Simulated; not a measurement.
# Al12O: geometry relaxation (part 1 of 2)

System: Al12O (slab, 13 atoms in the cell).
Method: DFT PBE, scalar-relativistic, plane waves, PAW, PAW set soft_1, no spin polarisation.

The structure derives from an entry of the Crystallography Open Database. The input holds or restrains some coordinates. Forces given for the steps count only the free coordinates. Figures and captions count atoms from 1; the log counts them from 0 in places.

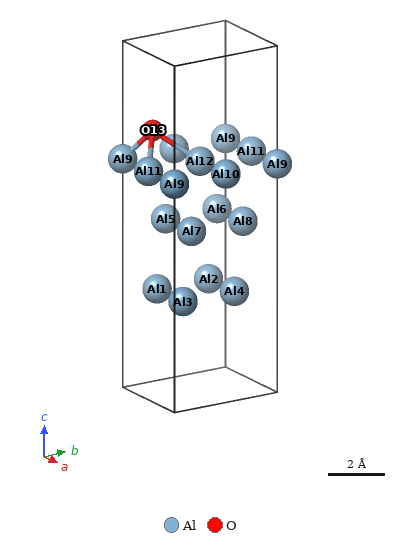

Fig. 1: The input geometry (ball-and-stick view of the cell of the calculation, with the vacuum cut short, seen slightly off an axis; bonded neighbours outside the cell are drawn too; atoms are numbered from 1 in the order of the input). An atom can appear more than once, as a periodic image.

### Summary

```json
{"quantity": "outcome", "value": "converged under the restraints of the input"}
{"quantity": "electrons treated", "value": "42"}
{"quantity": "free energy", "value": "−7015.5385 eV"}
{"quantity": "work function, top face", "value": "4.61 eV"}
{"quantity": "work function, bottom face", "value": "3.93 eV"}
{"quantity": "Fermi energy", "value": "0.174 eV"}
{"quantity": "gap on the k-point mesh", "value": "none (metallic)"}
{"quantity": "final volume", "value": "568.28 Å³"}
{"quantity": "work function (upper face)", "value": "4.61 eV"}
{"quantity": "largest force (length of the vector) at the end, held atoms and coordinates included", "value": "3.167 eV/Å"}
{"quantity": "hardware", "value": "4 threads of Arm Neoverse N1, 98 GiB of memory available, shared host"}
{"quantity": "wall time", "value": "63 s (CPU time 4.1 min)"}
{"quantity": "peak memory", "value": "1 GiB"}
```

### Notes

The program warns: the exchange-correlation potential is rough where the density is thin.

### Input
```yaml
crystal:
  lattice:
    - [5.7135165838, 0.0, 0.0]
    - [-2.8567582919, 4.9480505065, 0.0]
    - [0.0, 0.0, 20.1013781936]
  atoms:
    - { symbol: Al, position: [0.3333333333, 0.1666666667, 0.1989913309] }
    - { symbol: Al, position: [0.3333333333, 0.6666666667, 0.1989913309] }
    - { symbol: Al, position: [0.8333333333, 0.1666666667, 0.1989913309] }
    - { symbol: Al, position: [0.8333333333, 0.6666666667, 0.1989913309] }
    - { symbol: Al, position: [0.1666666667, 0.3333333333, 0.3134471578] }
    - { symbol: Al, position: [0.1666666667, 0.8333333333, 0.3134471578] }
    - { symbol: Al, position: [0.6666666667, 0.3333333333, 0.3134471578] }
    - { symbol: Al, position: [0.6666666667, 0.8333333333, 0.3134471578] }
    - { symbol: Al, position: [0.0, 0.0, 0.4278999236] }
    - { symbol: Al, position: [0.0, 0.5, 0.4278999236] }
    - { symbol: Al, position: [0.5, 0.0, 0.4278999236] }
    - { symbol: Al, position: [0.5, 0.5, 0.4278999236] }
    - { symbol: O, position: [0.25, 0.1666666667, 0.4851208939] }
basis:
  ecutwfc: 420
kpoints:
  mp_grid: { grid: [6, 6, 1] }
hamiltonian:
  xc: pbe
  pseudopotentials: { kind: paw, paw: { folder: soft_1 } }
scf:
  occupations: { method: gaussian, width: 0.1 }
output:
  forces: true
  eigenvalues: true
  write_density: true
  write_potential: true
  elf: true
  volumetric_format: npy
relax:
  adjacent_minimum: "off"
  f_tol: 0.025
  max_steps: 16
  constraints:
    - { sites: [0, 1, 2, 3, 4, 5, 6, 7, 8, 9, 10, 11] }
    - { sites: [12], fix: xy }
efield:
  axis: 3
  dipole_correction: true
  ramp_width: 0.04
```

Command:
```bash
dft run input.yaml --threads 4 --pin off --max-ram 12288MiB --backend cpu --events-out ev --progress --plain --runs-dir out
```

### The program's output
```
Engine: dft, aarch64-unknown-linux-gnu
Pseudopotentials: kind: paw
Pseudopotential: Al, paw, valence charge 3, recommended cutoff 420 eV (normal), [file]
Pseudopotential: O, paw, valence charge 6, recommended cutoff 420 eV (normal), [file]
Functional definition: PBE
  parameter kappa = 0.804
  parameter beta = 0.06672455060314922
  exchange = pbe_x(kappa = kappa, mu = beta*pi^2/3)
  correlation = pbe_c(beta = beta)
Crystal: 13 atoms, lattice volume = 568.281 Å³
Basis set: ecut = 420 eV, 11155 PW (Γ), exchange–correlation on 80×80×270 points (8 copies of the dense FFT grid, shifted against one another)
Bands: 34, of which v1, the nominal top of the filled ones, is band 21 counted from 1 (20 counted from 0)
Symmetry: 1 space group operations
Space group: P1 (ITA 1), of the structure as read, at distance tolerance 8.3e-5 Å
k-points: 20 of 36 (time reversal used)
Non-local potential: Al, projectors of the file, l = 0: 2, l = 1: 2, l = 2: 1
Non-local potential: O, projectors of the file, l = 0: 2, l = 1: 2, l = 2: 1
PAW form: soft (Blöchl's): semilocal exchange-correlation on the pseudo side does not see the compensation charge
PAW one-centre angular grid: Al, 110 points (default); XC on 64 Gauss nodes
PAW one-centre angular grid: O, 110 points (default); XC on 64 Gauss nodes
Initial density: superposition of atomic densities (neutral atoms: chi_scale 0, normalization atom)
Initial wavefunctions: pseudopotential atomic-orbital guess
Functional: x = pbe(κ = 0.804, μ = 0.2195149727645171), c = pbe(β = 0.06672455060314922)
SCF iter   1: F=—  HF=-7019.461729 eV  |F-HF|=—  |Δ(HF+E_count)|=         —  Δρ=3.91e-2  dr2=1.82e1  ethr=3.10e-3  p=-0.000 e·Å  D=-3.54e-7 V/Å  ΔV_dip=0.00 eV  dr2_dipole=1.29e0  V_vac-E_F(+/−)=6.71/6.71 eV  ⟨swp⟩=8.8  Hψ=4421  notcnv=0  defer=2
efield: sawtooth ramp at fractional position 0.8221 (placed from the atoms, in the widest stretch of the axis that holds none; the zero of the levels goes with the place), width 0.0400; the density the first Hamiltonian is built on has a dipole p = -0.000 e·Å; the dipole correction subtracts the counter field D = -3.54e-7 V/Å, which shifts the + side's vacuum level by +0.00 eV against the − side's; the planar-averaged density in the ramp window peaks in size at 2.6e-7 e/Å³
preconditioner: auto → LDOS  [metal: Δε(μ)=0.011 eV  Ē_g=6.948 eV  σ=0.100 eV  W_gap=0.06  n_scr=52 (ndim 8)  ℏωp=9.9 eV  f_vac=0.495  D(μ)=7.67/eV (n_scr^D=40)  β→1.0]
SCF iter   2: F=—  HF=-7016.081213 eV  |F-HF|=—  |Δ(HF+E_count)|=    3.38e0  Δρ=2.50e-2  dr2=3.34e0  ethr=3.10e-3  p=0.001 e·Å  D=2.37e-4 V/Å  ΔV_dip=-0.00 eV  dr2_dipole=1.25e-1  V_vac-E_F(+/−)=3.82/3.83 eV  ⟨swp⟩=4.0  Hψ=1916  notcnv=0  defer=119
SCF iter   3: F=—  HF=-7015.580566 eV  |F-HF|=—  |Δ(HF+E_count)|=   5.01e-1  Δρ=5.92e-3  dr2=3.15e-1  ethr=3.10e-3  p=-0.080 e·Å  D=-2.54e-2 V/Å  ΔV_dip=0.51 eV  dr2_dipole=5.32e-2  V_vac-E_F(+/−)=4.80/4.29 eV  ⟨swp⟩=3.0  Hψ=1489  notcnv=0  defer=109
SCF iter   4: F=—  HF=-7015.530746 eV  |F-HF|=—  |Δ(HF+E_count)|=   4.98e-2  Δρ=1.23e-3  dr2=2.27e-2  ethr=7.51e-4  p=-0.127 e·Å  D=-4.03e-2 V/Å  ΔV_dip=0.81 eV  dr2_dipole=7.37e-4  V_vac-E_F(+/−)=4.81/4.00 eV  ⟨swp⟩=2.0  Hψ=1133  notcnv=0  defer=109
SCF iter   5: F=—  HF=-7015.526658 eV  |F-HF|=—  |Δ(HF+E_count)|=   4.09e-3  Δρ=2.88e-4  dr2=1.20e-3  ethr=5.41e-5  p=-0.120 e·Å  D=-3.84e-2 V/Å  ΔV_dip=0.77 eV  dr2_dipole=3.54e-5  V_vac-E_F(+/−)=4.73/3.95 eV  ⟨swp⟩=2.8  Hψ=1198  notcnv=0  defer=109
SCF iter   6: F=—  HF=-7015.526903 eV  |F-HF|=—  |Δ(HF+E_count)|=   2.45e-4  Δρ=9.12e-5  dr2=9.17e-5  ethr=2.85e-6  p=-0.119 e·Å  D=-3.79e-2 V/Å  ΔV_dip=0.76 eV  dr2_dipole=1.59e-6  V_vac-E_F(+/−)=4.70/3.94 eV  ⟨swp⟩=2.5  Hψ=972  notcnv=0  defer=109
SCF iter   7: F=-7015.526919 eV  HF=-7015.526915 eV  |F-HF|=3.56e-6  |Δ(HF+E_count)|=   1.29e-5  Δρ=1.57e-5  dr2=2.68e-6  ethr=3.72e-8  p=-0.120 e·Å  D=-3.81e-2 V/Å  ΔV_dip=0.76 eV  dr2_dipole=5.96e-7  V_vac-E_F(+/−)=4.70/3.93 eV  ⟨swp⟩=34.0  Hψ=9713  notcnv=0
SCF 1 converged in 7 iterations: F = -7015.526919 eV  dr2 = 2.68e-6
  greatest PAW one-centre occupation: 0.872 electrons in one spin orbital (limit 2), on the O atom at site 12 (counted from 0), in its partial waves of l = 0
relax step   1: F+E_penalty+E_count = -7015.52691902 eV  Δ(F+E_penalty+E_count) = +0.000e0 eV  max|allowed force component| = 5.777e-1 eV/Å  Δτ_max = 0.0000 Å  (7 SCF iters, dr2 threshold 1.56e-5 eV, accepted)
Initial density: handed on by an earlier stage of this run
Initial wavefunctions: those handed on with the density
iter 1 solved again at ethr=4.04e-6 eV; its pass at ethr=3.10e-3 eV (dr2=1.70e-3 eV) is discarded
SCF iter   1: F=—  HF=-7015.534996 eV  |F-HF|=—  |Δ(HF+E_count)|=         —  Δρ=5.63e-4  dr2=1.62e-3  ethr=4.04e-6  p=-0.120 e·Å  D=-3.81e-2 V/Å  ΔV_dip=0.76 eV  dr2_dipole=6.93e-5  V_vac-E_F(+/−)=4.70/3.93 eV  ⟨swp⟩=2.2  Hψ=2112  notcnv=0  defer=10
efield: sawtooth ramp at fractional position 0.8221 (handed on by an earlier solve), width 0.0400; the density the first Hamiltonian is built on has a dipole p = -0.120 e·Å; the dipole correction subtracts the counter field D = -3.81e-2 V/Å, which shifts the + side's vacuum level by +0.76 eV against the − side's; the planar-averaged density in the ramp window peaks in size at 6.5e-7 e/Å³
preconditioner: auto → LDOS  [metal: Δε(μ)=0.050 eV  Ē_g=6.419 eV  σ=0.100 eV  W_gap=0.27  n_scr=52 (ndim 8)  ℏωp=9.9 eV  f_vac=0.525  D(μ)=6.05/eV (n_scr^D=26)  β→1.0]
SCF iter   2: F=—  HF=-7015.534502 eV  |F-HF|=—  |Δ(HF+E_count)|=   4.94e-4  Δρ=2.24e-4  dr2=3.83e-4  ethr=3.87e-6  p=-0.112 e·Å  D=-3.56e-2 V/Å  ΔV_dip=0.72 eV  dr2_dipole=5.47e-5  V_vac-E_F(+/−)=4.65/3.93 eV  ⟨swp⟩=2.0  Hψ=989  notcnv=0  defer=10
SCF iter   3: F=—  HF=-7015.534399 eV  |F-HF|=—  |Δ(HF+E_count)|=   1.03e-4  Δρ=2.49e-5  dr2=6.09e-6  ethr=9.12e-7  p=-0.115 e·Å  D=-3.65e-2 V/Å  ΔV_dip=0.73 eV  dr2_dipole=7.87e-7  V_vac-E_F(+/−)=4.66/3.93 eV  ⟨swp⟩=2.0  Hψ=985  notcnv=0  defer=10
SCF iter   4: F=-7015.534401 eV  HF=-7015.534400 eV  |F-HF|=4.58e-8  |Δ(HF+E_count)|=   1.49e-6  Δρ=6.45e-6  dr2=3.99e-7  ethr=1.45e-8  p=-0.114 e·Å  D=-3.64e-2 V/Å  ΔV_dip=0.73 eV  dr2_dipole=8.50e-11  V_vac-E_F(+/−)=4.66/3.93 eV  ⟨swp⟩=22.4  Hψ=7067  notcnv=0
SCF 2 converged in 4 iterations: F = -7015.534401 eV  dr2 = 3.99e-7
relax step   2: F+E_penalty+E_count = -7015.53440054 eV  Δ(F+E_penalty+E_count) = -7.482e-3 eV  max|allowed force component| = 3.468e-1 eV/Å  Δτ_max = 0.0162 Å  (4 SCF iters, dr2 threshold 2.09e-5 eV, accepted)
SCF iter   1: F=—  HF=-7015.539775 eV  |F-HF|=—  |Δ(HF+E_count)|=         —  Δρ=8.19e-4  dr2=3.43e-3  ethr=7.97e-5  p=-0.114 e·Å  D=-3.64e-2 V/Å  ΔV_dip=0.73 eV  dr2_dipole=1.76e-4  V_vac-E_F(+/−)=4.66/3.93 eV  ⟨swp⟩=2.0  Hψ=1544  notcnv=0  defer=57
efield: sawtooth ramp at fractional position 0.8221 (handed on by an earlier solve), width 0.0400; the density the first Hamiltonian is built on has a dipole p = -0.114 e·Å; the dipole correction subtracts the counter field D = -3.64e-2 V/Å, which shifts the + side's vacuum level by +0.73 eV against the − side's; the planar-averaged density in the ramp window peaks in size at 6.7e-7 e/Å³
preconditioner: auto → LDOS  [metal: Δε(μ)=0.041 eV  Ē_g=6.432 eV  σ=0.100 eV  W_gap=0.22  n_scr=52 (ndim 8)  ℏωp=9.9 eV  f_vac=0.525  D(μ)=6.20/eV (n_scr^D=26)  β→1.0]
SCF iter   2: F=—  HF=-7015.538696 eV  |F-HF|=—  |Δ(HF+E_count)|=   1.08e-3  Δρ=3.18e-4  dr2=7.80e-4  ethr=8.16e-6  p=-0.103 e·Å  D=-3.28e-2 V/Å  ΔV_dip=0.66 eV  dr2_dipole=1.14e-4  V_vac-E_F(+/−)=4.59/3.93 eV  ⟨swp⟩=2.4  Hψ=1316  notcnv=0  defer=70
SCF iter   3: F=—  HF=-7015.538487 eV  |F-HF|=—  |Δ(HF+E_count)|=   2.09e-4  Δρ=3.66e-5  dr2=1.26e-5  ethr=1.86e-6  p=-0.107 e·Å  D=-3.41e-2 V/Å  ΔV_dip=0.68 eV  dr2_dipole=1.39e-6  V_vac-E_F(+/−)=4.61/3.93 eV  ⟨swp⟩=2.0  Hψ=983  notcnv=0  defer=70
SCF iter   4: F=-7015.538488 eV  HF=-7015.538488 eV  |F-HF|=1.33e-7  |Δ(HF+E_count)|=   1.54e-6  Δρ=9.72e-6  dr2=9.63e-7  ethr=1.79e-8  p=-0.107 e·Å  D=-3.39e-2 V/Å  ΔV_dip=0.68 eV  dr2_dipole=8.20e-10  V_vac-E_F(+/−)=4.61/3.93 eV  ⟨swp⟩=23.5  Hψ=7401  notcnv=0
SCF 3 converged in 4 iterations: F = -7015.538488 eV  dr2 = 9.63e-7
relax step   3: F+E_penalty+E_count = -7015.53848831 eV  Δ(F+E_penalty+E_count) = -4.088e-3 eV  max|allowed force component| = 2.567e-3 eV/Å  Δτ_max = 0.0232 Å  (4 SCF iters, dr2 threshold 7.52e-6 eV, accepted)
iter 1 solved again at ethr=2.77e-9 eV; its pass at ethr=3.10e-3 eV (dr2=1.16e-6 eV) is discarded
SCF iter   1: F=—  HF=-7015.538513 eV  |F-HF|=—  |Δ(HF+E_count)|=         —  Δρ=1.00e-5  dr2=1.17e-6  ethr=2.77e-9  p=-0.107 e·Å  D=-3.39e-2 V/Å  ΔV_dip=0.68 eV  dr2_dipole=5.72e-9  V_vac-E_F(+/−)=4.61/3.93 eV  ⟨swp⟩=1.0  Hψ=1840  notcnv=0
efield: sawtooth ramp at fractional position 0.8221 (handed on by an earlier solve), width 0.0400; the density the first Hamiltonian is built on has a dipole p = -0.107 e·Å; the dipole correction subtracts the counter field D = -3.39e-2 V/Å, which shifts the + side's vacuum level by +0.68 eV against the − side's; the planar-averaged density in the ramp window peaks in size at 6.5e-7 e/Å³
preconditioner: auto → LDOS  [metal: Δε(μ)=0.039 eV  Ē_g=6.429 eV  σ=0.100 eV  W_gap=0.21  n_scr=52 (ndim 8)  ℏωp=9.9 eV  f_vac=0.525  D(μ)=6.25/eV (n_scr^D=26)  β→1.0]
SCF iter   2: F=—  HF=-7015.538489 eV  |F-HF|=—  |Δ(HF+E_count)|=   2.45e-5  Δρ=7.36e-6  dr2=4.89e-7  ethr=2.77e-9  p=-0.107 e·Å  D=-3.39e-2 V/Å  ΔV_dip=0.68 eV  dr2_dipole=1.74e-10  V_vac-E_F(+/−)=4.61/3.93 eV  ⟨swp⟩=2.0  Hψ=994  notcnv=0
SCF iter   3: F=-7015.538489 eV  HF=-7015.538489 eV  |F-HF|=2.71e-8  |Δ(HF+E_count)|=   8.42e-8  Δρ=1.51e-6  dr2=1.89e-8  ethr=2.38e-10  p=-0.107 e·Å  D=-3.39e-2 V/Å  ΔV_dip=0.68 eV  dr2_dipole=2.22e-9  V_vac-E_F(+/−)=4.61/3.93 eV  ⟨swp⟩=11.6  Hψ=5196  notcnv=0
SCF 4 converged in 3 iterations: F = -7015.538489 eV  dr2 = 1.89e-8
relax step   4: F+E_penalty+E_count = -7015.53848875 eV  Δ(F+E_penalty+E_count) = -4.428e-7 eV  max|allowed force component| = 3.002e-3 eV/Å  Δτ_max = 0.0000 Å  (3 SCF iters, accepted)
```

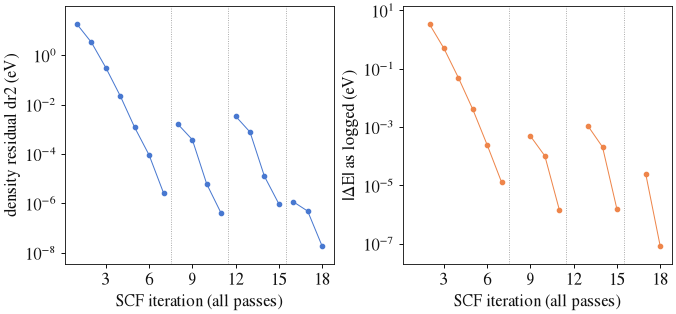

Fig. 2: Convergence of the self-consistent field: density residual dr2 and size of the energy change against the SCF iteration. The dotted lines part the SCF passes of the relaxation: geometry steps, rejected trials and re-solves on a re-selected basis. The passes take 7, 4, 4 and 3 iterations.

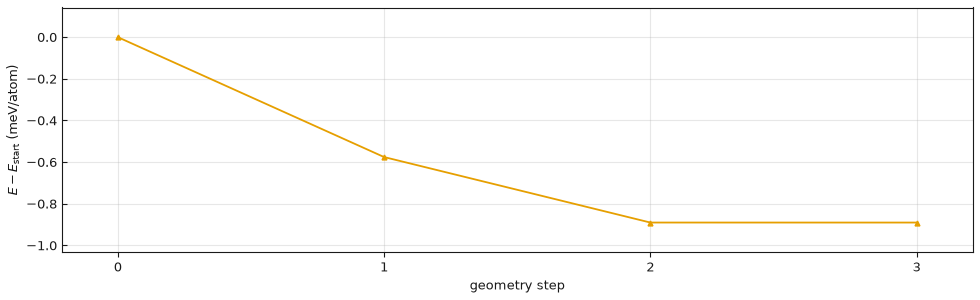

Fig. 3: Progress of the restrained relaxation, step by step (the first geometry is step 0 here and step 1 in the log).

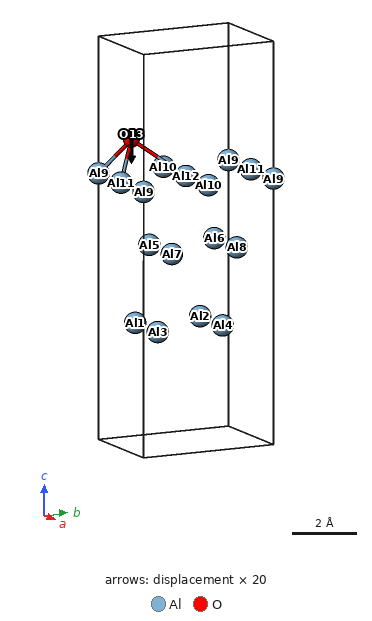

Fig. 4: The starting structure with the displacements as black arrows, magnified 20 times (ball-and-stick view of the cell of the calculation, with the vacuum cut short, seen slightly off an axis). O13 moves most: 0.039 Å. Al stays in place. The cell doesn't change. Among the contacts that change: Al9–O13 1.706 → 1.680 Å, Al12–O13 2.066 → 2.045 Å, Al11–O13 2.373 → 2.354 Å. Over 3 geometry steps the energy falls by 0.9 meV per atom. Largest force component: 0.58 eV/Å at the start, 0.003 eV/Å at the end. (Atoms are counted from 1 in the order of the input.)
